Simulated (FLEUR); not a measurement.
## A series of single points on Ca

System: Ca (1 atom in the cell).
Method: Kohn-Sham DFT of a periodic cell, RPBE, all-electron, no spin polarisation (FLEUR MaX-R8.1 (later development tree)).

The 5 runs differ only in the geometry, by an even scaling of the cell at fixed fractional positions. The structure derives from a Materials Project entry.

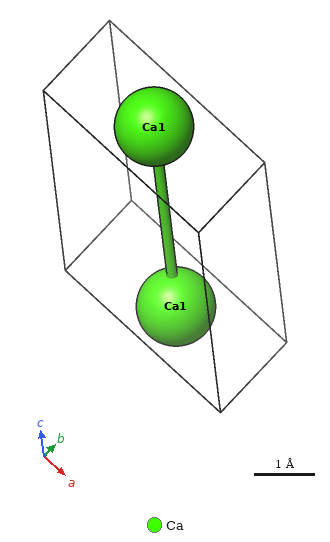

Figure 1. The structure of run 3 (ball-and-stick view of the cell of the calculation, seen slightly off an axis; atoms are numbered from 1 in the order of the input).

**Input of run 3**
```
<?xml version="1.0" encoding="UTF-8" standalone="no"?>
<fleurInput fleurInputVersion="0.39">
   <comment>
      Ca                                                                                                  
   </comment>
   <calculationSetup>
      <cutoffs Kmax="5.0" Gmax="25.0" GmaxXC="25.0" numbands="0"/>
      <scfLoop itmax="60" minDistance="0.00001" maxIterBroyd="15" imix="Anderson" alpha="0.05" precondParam="0.0" spinf="2.0" sdNocoIR="T"/>
      <coreElectrons ctail="T" frcor="F" kcrel="0" coretail_lmax="0"/>
      <xcFunctional name="Rpbe" relativisticCorrections="F"/>
      <magnetism jspins="1"/>
      <soc l_soc="F" theta="0.0" phi="0.0" spav="F"/>
      <expertModes spex="0" secvar="F"/>
      <geometryOptimization l_f="F" forcealpha="1.0" forcemix="BFGS" epsdisp="0.00001" epsforce="0.00001"/>
      <ldaU l_linMix="F" mixParam="0.05" spinf="1.0"/>
   </calculationSetup>
   <cell>
      <bzIntegration valenceElectrons="10.0" mode="gauss" fermiSmearingEnergy="0.00183747">
         <kPointListSelection listName="default-1"/>
         <!-- k-points included here -->
         <xi:include xmlns:xi="http://www.w3.org/2001/XInclude" href="kpts.xml"> </xi:include>
      </bzIntegration>
      <!-- symmetry operations included here -->
      <xi:include xmlns:xi="http://www.w3.org/2001/XInclude" href="sym.xml"> </xi:include>
      <bulkLattice scale="1.0000000000">
         <bravaisMatrix>
            <row-1>   -4.1672333164289439     4.1672333164289439     4.1500555290779655</row-1>
            <row-2>    4.1672333164289439    -4.1672333164289439     4.1500555290779655</row-2>
            <row-3>    4.1672333164289439     4.1672333164289439    -4.1500555290779655</row-3>
         </bravaisMatrix>
      </bulkLattice>
   </cell>
   <atomSpecies>
      <species name="Calcium (Ca)" element="Ca" atomicNumber="20">
         <mtSphere radius="2.66" gridPoints="879" logIncrement="0.014"/>
         <atomicCutoffs lmax="13" lnonsphr="8"/>
         <electronConfig flipSpins="F">
            <coreConfig>(1s1/2) (2s1/2) (2p1/2) (2p3/2)</coreConfig>
            <valenceConfig>(3s1/2) (3p1/2) (3p3/2) (4s1/2)</valenceConfig>
         </electronConfig>
         <energyParameters s="4" p="3" d="3" f="4"/>
         <lo type="SCLO" l="0" n="3" eDeriv="0"/>
         <lo type="HELO" l="1" n="4" eDeriv="0"/>
         <lo type="HELO" l="1" n="4" eDeriv="1"/>
         <lo type="SCLO" l="2" n="3" eDeriv="2"/>
         <lo type="SCLO" l="3" n="4" eDeriv="2"/>
      </species>
   </atomSpecies>
   <atomGroups>
      <atomGroup species="Calcium (Ca)">
         <relPos label="                   1">1.000/2.000 1.000/2.000 .0000000000</relPos>
         <force calculate="T" relaxXYZ="TTT"/>
      </atomGroup>
   </atomGroups>
   <output dos="F" band="F" slice="F">
      <checks vchk="F" cdinf="F"/>
      <bandDOS minEnergy="-.5*Htr" maxEnergy="0.5*Htr" sigma="0.015" storeEVData="T"/>
      <vacuumDOS vacdos="F" integ="F" star="F" nstars="0" locx1="0.0" locy1="0.0" locx2="0.0" locy2="0.0" nstm="0" tworkf="0.0"/>
      <unfoldingBand unfoldBand="F" supercellX="1" supercellY="1" supercellZ="1"/>
      <plotting iplot="0" polar="F">
         <plot TwoD="T" vec1="  1.0  0.0  0.0" vec2="  0.0  1.0  0.0" vec3="  0.0  0.0  1.0" zero="  0.0  0.0  0.0" file="plot"/>
      </plotting>
      <chargeDensitySlicing numkpt="0" minEigenval="0.0" maxEigenval="0.0" nnne="0" pallst="F"/>
      <specialOutput eonly="F"/>
      <moessbauerParams electricFieldGradient="T" isomerShift="T" coreHyperfine="T" valenceHyperfine="T"/>
      <magneticCircularDichroism mcd="F" energyLo="-10.0" energyUp="0.0"/>
   </output>
  <!-- We include the file relax.xml here to enable relaxations (see documentation) -->
  <xi:include xmlns:xi="http://www.w3.org/2001/XInclude" href="relax.xml"> <xi:fallback/> </xi:include>
</fleurInput>
```

Command:
```bash
inpgen -f crystal.txt -profile precise; fleur_MPI
```

Run 4 has the same physical settings and fractional positions; its lattice vectors (Å) are:
```
  -2.234224    2.234224    2.225014
   2.234224   -2.234224    2.225014
   2.234224    2.234224   -2.225014
```

**Results, with one run withheld**

```csv
run,volume per atom (Å³),"free energy per atom, from the lowest run given (meV)"
1,40.155,27.23
2,41.009,17.26
3,42.718,4.28
4,44.427,?
5,45.281,0.00
```

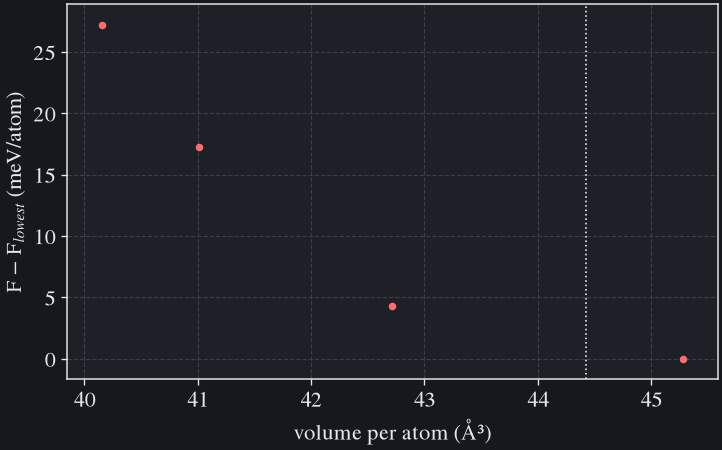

Figure 2. Free energy per atom of the runs given; the dotted line marks run 4.

What should run 4 give?

A quadratic polynomial in V^(−2/3) (the Birch–Murnaghan form), fitted to the 4 runs given, misses them by at most 0.06 meV per atom. With x = V^(−2/3) − 0.08248 Å⁻², it reads F = 7.1729 + 4931.1 x + 8.031e+05 x² (meV per atom). At run 4 it gives −0.32 meV per atom, and the run itself gives −0.38. The fit has its minimum at 44.688 Å³ per atom, where V d²F/dV² gives 16.1 GPa. Cell shape and fractional positions are held, so this is the stiffness under even scaling; the relaxed bulk modulus wasn't computed.

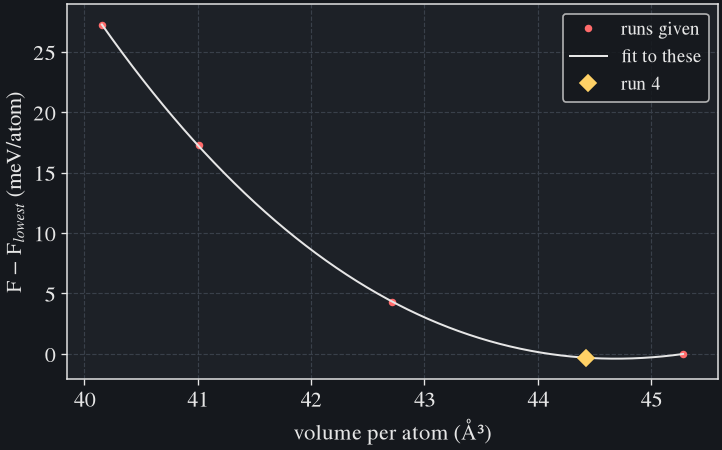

Figure 3. The fit and the withheld run.

**Output (run 4)**
```
Welcome to FLEUR        (www.flapw.de)
      MaX-Release 8.1          (www.max-centre.eu)

 ========== k-point set info ==========
 Selected k-point list: default-1
 k-point list type: mesh
 9 x 9 x 9
 Number of k points: 75

 ------------Calculation Setup---------------------------
 Number of MPI-tasks      :            1
 Number of PE/node        :            1
 Number of OMP-threads    :            1
 Most efficient MPI parallelization for:
           1           3           5          15          25          75
 Additional eigenvalue parallelization possible
 Number of basis functions:          685
 Approximate size of matrices (H+S) per k-point:         0.007 GB
 --------------------------------------------------------

 Iteration:     1   Distance:       1.65659191 me/bohr^3

 Iteration:     2   Distance:       1.57357457 me/bohr^3

 Iteration:     3   Distance:       0.46951840 me/bohr^3

 Iteration:     4   Distance:       0.18240797 me/bohr^3

 Iteration:     5   Distance:       0.12968065 me/bohr^3

 Iteration:     6   Distance:       0.00696956 me/bohr^3

 Iteration:     7   Distance:       0.00614431 me/bohr^3

 Iteration:     8   Distance:       0.00046354 me/bohr^3

 Iteration:     9   Distance:       0.00032540 me/bohr^3

 Iteration:    10   Distance:       0.00000970 me/bohr^3

 ********************************************************************
 Run finished successfully
 Stop message:
   all done
 ********************************************************************
```

Cost: 5 timed runs behind this (RPBE equation of state) took 90 s to 1.9 min of wall time each (median 99 s), on one thread of Arm Neoverse V1. The hosts were shared with other jobs.
